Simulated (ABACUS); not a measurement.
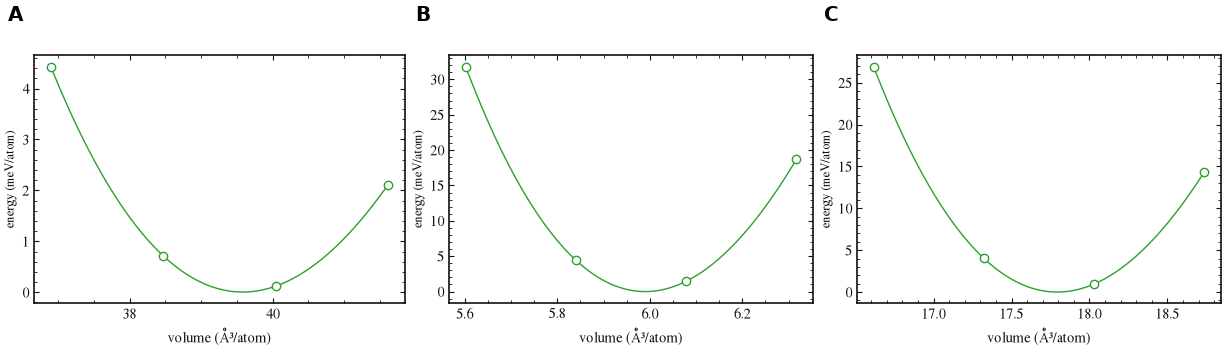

Each panel shows the energy against volume for one of these solids: BN, F-43m (No. 216); Na, Im-3m (No. 229); Ti, Im-3m (No. 229).

Computed with ABACUS 3.10.1: DFT in plane waves or numerical atomic orbitals with pseudopotentials, no spin polarisation; energies at scaled volumes of the given cell, shape and fractions fixed, counted from the fit's minimum, third-order Birch-Murnaghan fit. Level: RPBE.

Which panel belongs to which solid?

Answer. A is Na (energy from 0.12 meV/atom to 4.43 meV/atom, V0 39.58 Å³/atom, B0 7 GPa); B is BN (energy from 1.47 meV/atom to 31.73 meV/atom, V0 5.99 Å³/atom, B0 365 GPa); C is Ti (energy from 0.96 meV/atom to 26.92 meV/atom, V0 17.79 Å³/atom, B0 99.5 GPa).

Time and hardware: 13 of the runs behind this (RPBE equation of state) took 1.7 to 19 s of wall time each (median 5 s), on 4 MPI ranks of Intel Xeon 6975P-C (Granite Rapids) or Intel Xeon Platinum 8488C (Sapphire Rapids). Shared hosts.
